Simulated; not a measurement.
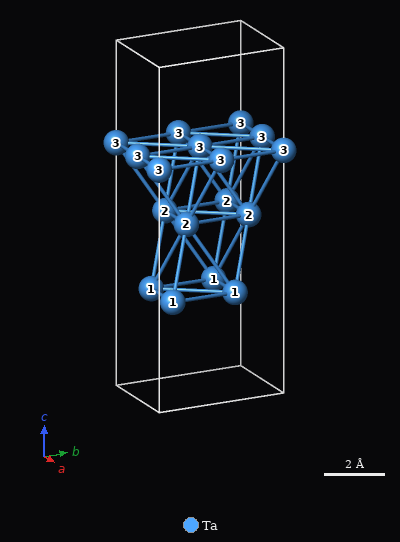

*The input geometry (ball-and-stick view of the 2 × 2 repeat of the cell, with the vacuum cut short, seen slightly off an axis; atoms are numbered from 1 in the order of the input).*

Near neighbours in the crystal (not all of them lie inside the picture): Ta has 9 Ta at 2.93 Å; Ta has 12 Ta at 2.93 Å.

**Single-point calculation of Ta**

Ta (slab, 3 atoms in the cell), computed with DFT LDA, scalar-relativistic, plane waves, PAW, no spin polarisation.

The structure derives from an entry of the Crystallography Open Database. Figures and captions count atoms from 1; the log counts them from 0 in places.

## Input file
```yaml
crystal:
  lattice:
    - [2.9275298913, 0.0, 0.0]
    - [-1.4637649457, 2.5353152562, 0.0]
    - [0.0, 0.0, 20.2806362924]
  atoms:
    - { symbol: Ta, position: [0.6666666667, 0.3333333333, 0.1972324705] }
    - { symbol: Ta, position: [0.3333333333, 0.6666666667, 0.3150945589] }
    - { symbol: Ta, position: [0.0, 0.0, 0.4329566472] }
basis:
  ecutwfc: 420
kpoints:
  mp_grid: { grid: [9, 9, 1] }
hamiltonian:
  xc: lda
scf:
  occupations: { method: gaussian, width: 0.1 }
output:
  forces: true
  eigenvalues: true
efield:
  axis: 3
  dipole_correction: true
  ramp_width: 0.04
```

Hardware: 1 thread of Arm Neoverse V1, 24 GiB of memory available, shared host.

Command:
```bash
dft run input.yaml --threads 1 --pin off --max-ram 3072MiB --backend cpu --events-out ev --progress --plain --runs-dir out
```

## Output
```
Engine: dft, aarch64-unknown-linux-gnu
Pseudopotentials: kind: paw
Pseudopotential: Ta, paw, valence charge 13, recommended cutoff 420 eV (normal), Ta.paw
Functional definition: SPW92
  exchange = slater_x
  correlation = pw_c
Crystal: 3 atoms, lattice volume = 150.527 Å³
Basis set: ecut = 420 eV, 2887 PW (Γ)
Bands: 24, of which v1, the nominal top of the filled ones, is band 20 counted from 1 (19 counted from 0)
Symmetry: 6 space group operations
k-points: 12 of 81 (time reversal used)
Non-local potential: Ta, projectors of the file, l = 0: 3, l = 1: 2, l = 2: 2, l = 3: 1
PAW form: soft (Blöchl's): semilocal exchange-correlation on the pseudo side does not see the compensation charge
PAW frozen core: Ta, regenerated for the run's functional, and the local potential with it (the file was generated under x = pbe(κ = 0.804, μ = 0.2195149727645171), c = pbe(β = 0.06672455060314922))
PAW one-centre angular grid: Ta, 590 points (default); XC on 64 Gauss nodes
Initial density: superposition of atomic densities (neutral atoms: chi_scale 0, normalization atom), corrected by the library's trained network
Initial wavefunctions: pseudopotential atomic-orbital guess
Functional: x = slater, c = lda
SCF iter   1: F=—  HF=-29044.532606 eV  |F-HF|=—  |Δ(HF+E_count)|=         —  Δρ=4.95e-3  dr2=7.11e-2  ethr=1.77e-3  p=0.000 e·Å  D=7.86e-7 V/Å  ΔV_dip=-0.00 eV  dr2_dipole=6.18e-7  V_vac-E_F(+/−)=5.20/5.20 eV  ⟨swp⟩=6.5  Hψ=1428  notcnv=0
efield: sawtooth ramp at fractional position 0.7951 (placed from the atoms, in the widest stretch of the axis that holds none; the zero of the levels goes with the place), width 0.0400; the density the first Hamiltonian is built on has a dipole p = 0.000 e·Å; the dipole correction subtracts the counter field D = 7.86e-7 V/Å, which shifts the + side's vacuum level by -0.00 eV against the − side's; the planar-averaged density in the ramp window peaks in size at 4.2e-5 e/Å³
preconditioner: auto → LDOS  [metal: Δε(μ)=0.065 eV  Ē_g=3.519 eV  σ=0.100 eV  W_gap=0.35  n_scr=14 (ndim 8)  ℏωp=11.7 eV  f_vac=0.549  D(μ)=3.68/eV (n_scr^D=12)  β→1.0]
SCF iter   2: F=—  HF=-29044.522820 eV  |F-HF|=—  |Δ(HF+E_count)|=   9.79e-3  Δρ=1.41e-3  dr2=2.45e-3  ethr=1.82e-4  p=0.000 e·Å  D=1.46e-4 V/Å  ΔV_dip=-0.00 eV  dr2_dipole=1.04e-6  V_vac-E_F(+/−)=5.09/5.09 eV  ⟨swp⟩=2.0  Hψ=483  notcnv=0  defer=1
SCF iter   3: F=—  HF=-29044.522739 eV  |F-HF|=—  |Δ(HF+E_count)|=   8.06e-5  Δρ=5.14e-4  dr2=7.39e-4  ethr=6.28e-6  p=0.000 e·Å  D=3.52e-5 V/Å  ΔV_dip=-0.00 eV  dr2_dipole=2.17e-7  V_vac-E_F(+/−)=5.04/5.04 eV  ⟨swp⟩=3.1  Hψ=615  notcnv=0  defer=1
SCF iter   4: F=—  HF=-29044.522561 eV  |F-HF|=—  |Δ(HF+E_count)|=   1.78e-4  Δρ=1.07e-4  dr2=3.97e-5  ethr=1.89e-6  p=0.000 e·Å  D=3.24e-5 V/Å  ΔV_dip=-0.00 eV  dr2_dipole=4.17e-7  V_vac-E_F(+/−)=5.01/5.01 eV  ⟨swp⟩=2.6  Hψ=464  notcnv=0  defer=1
SCF iter   5: F=—  HF=-29044.522556 eV  |F-HF|=—  |Δ(HF+E_count)|=   5.36e-6  Δρ=3.39e-5  dr2=1.03e-5  ethr=1.02e-7  p=-0.000 e·Å  D=-6.11e-6 V/Å  ΔV_dip=0.00 eV  dr2_dipole=4.57e-7  V_vac-E_F(+/−)=4.99/4.99 eV  ⟨swp⟩=2.2  Hψ=370  notcnv=0  defer=1
SCF iter   6: F=—  HF=-29044.522556 eV  |F-HF|=—  |Δ(HF+E_count)|=   6.60e-8  Δρ=1.04e-5  dr2=5.42e-7  ethr=2.63e-8  p=0.000 e·Å  D=6.39e-6 V/Å  ΔV_dip=-0.00 eV  dr2_dipole=3.59e-8  V_vac-E_F(+/−)=4.99/4.99 eV  ⟨swp⟩=2.0  Hψ=382  notcnv=0  defer=1
SCF iter   7: F=-29044.522556 eV  HF=-29044.522556 eV  |F-HF|=2.40e-8  |Δ(HF+E_count)|=   7.50e-8  Δρ=3.70e-6  dr2=4.07e-8  ethr=2.56e-10  p=-0.000 e·Å  D=-1.23e-6 V/Å  ΔV_dip=0.00 eV  dr2_dipole=2.29e-9  V_vac-E_F(+/−)=4.99/4.99 eV  ⟨swp⟩=9.6  Hψ=1563  notcnv=0
SCF 1 converged in 7 iterations: F = -29044.522556 eV  dr2 = 4.07e-8
  greatest PAW one-centre occupation: 1.000 electrons in one spin orbital (limit 2), on the Ta atom at site 1 (counted from 0), in its partial waves of l = 0
SCF converged after 7 iterations
Free energy (F): -29044.522556 eV
Harris-Foulkes:  -29044.522556 eV  (|F-HF|=2.40e-8)
Internal energy: -29044.504389 eV  (E = F + TS)
E sigma→0 (E₀):  -29044.513473 eV
Entropy (-TS):   -0.018166 eV (-6.055 meV/atom)
Fermi energy:    3.666832 eV
Dipole field:    D = 0.000073 V/Å  (p = 0.000061 e·Å, saw-weighted, corrected)
Work function:   Φ+ = 4.9859 eV   Φ− = 4.9874 eV
Levels:          The Fermi level and band energies are counted from a zero that moves with the ramp; work functions are not
--- Per-component energies (eV) ---
  E_band       = -908.305346
  E_kinetic    = 1093.853353
  E_local      = -28819.421496  (includes V_loc(G=0)·N_el)
  E_nonlocal   = 61.732680
  E_hartree    = 13857.696101
  E_xc         = -646.659447
  E_vxc        = -607.282476  (∫ρ·V_xc dr)
  E_paw        = -24445.768333  (= ΣΔE_a)
  E_vpaw       = -352.579236  (= ΣTr[D̂ρ^β])
  E_aug_tail   = 0.000432  (compensation charges beyond the density's cutoff)
  E_efield     = 0.000000  (sawtooth field / dipole correction)
  E_vefield    = 0.000000  (∫n·V_field dr)
  E_ewald      = 9853.285612
  E_core_change = 0.776708  (= ΣΔE_core)
  E_smearing   = -0.018166  (= −TS)
  E_closure    = -0.000000  (closes the sum)
  Σ components = -29044.522556   (vs F -29044.522556, Δ=0.00e0)
--- Forces (eV/Å), atoms counted from 1 ---
  atom   1  Ta     0.00000000    -0.00000000    -0.03263114
  atom   2  Ta    -0.00000000    -0.00000000     0.00015295
  atom   3  Ta     0.00000000    -0.00000000     0.03269099
  max |Σ_I F_I| component: 2.13e-4 eV/Å
--- Band table (eV; the first three rows and the last of 12) ---
  k-point 0: bands = ["-63.9513", "-63.9345", "-63.8389", "-30.9352", "-30.5613", "-30.0633", "-29.9794", "-29.9794", "-29.9287", "-29.9287", "-29.8644", "-29.8644", "-3.9693", "-2.3253", "-1.3431", "2.9194", "3.4127", "3.5259", "3.9630", "3.9630", "4.3029", "4.3029", "4.3356", "4.5000"]
  k-point 1: bands = ["-63.9411", "-63.9257", "-63.8316", "-30.9009", "-30.5588", "-30.1258", "-30.0807", "-30.0122", "-29.9938", "-29.9693", "-29.9549", "-29.8843", "-3.5193", "-1.8735", "-0.8624", "2.7264", "3.1308", "3.3458", "3.6158", "4.0444", "4.1841", "4.3337", "4.3699", "4.5912"]
  k-point 2: bands = ["-63.9148", "-63.9035", "-63.8132", "-30.8165", "-30.5931", "-30.3702", "-30.3322", "-30.2038", "-30.0917", "-30.0407", "-30.0205", "-29.9365", "-2.3682", "-0.8348", "0.2178", "1.9479", "2.3676", "2.8733", "3.3311", "3.3974", "4.0634", "4.8976", "4.9525", "5.4537"]
  k-point 11: bands = ["-63.8497", "-63.8497", "-63.7701", "-30.7276", "-30.7276", "-30.7232", "-30.5835", "-30.5466", "-30.5466", "-30.2831", "-30.2831", "-30.1455", "1.1109", "1.1110", "1.1124", "1.9393", "1.9393", "3.1387", "3.4627", "3.4627", "3.4936", "3.5562", "6.0063", "6.0063"]
```

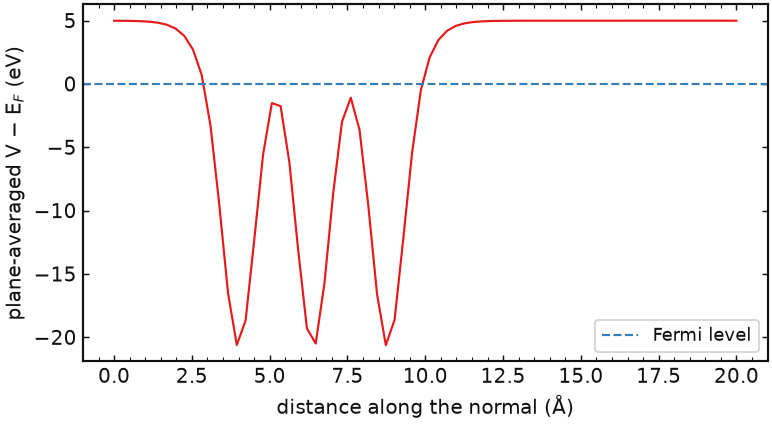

*Plane average of the electrostatic potential energy of an electron across the cell, from the Fermi level.*

The vacuum level lies 4.99 eV above the Fermi level.

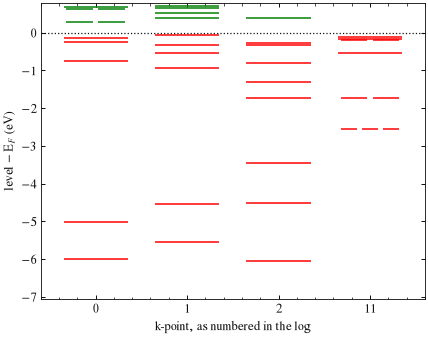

*Kohn–Sham levels near the Fermi level (dotted) at the few k-points that the log prints; levels within 0.02 eV of each other stand side by side.*

The system is metallic on the full mesh.

## Key numbers

```tsv
quantity	value
outcome	converged
electrons treated	39
free energy	−29044.5226 eV
work function, top face	4.99 eV
work function, bottom face	4.99 eV
Fermi energy	3.667 eV
gap on the k-point mesh	none (metallic)
work function (upper face)	4.99 eV
largest force (length of the vector)	0.033 eV/Å
wall time	4.3 s
peak memory	0.3 GiB
```

Spin–orbit coupling is left out, which matters for Ta.
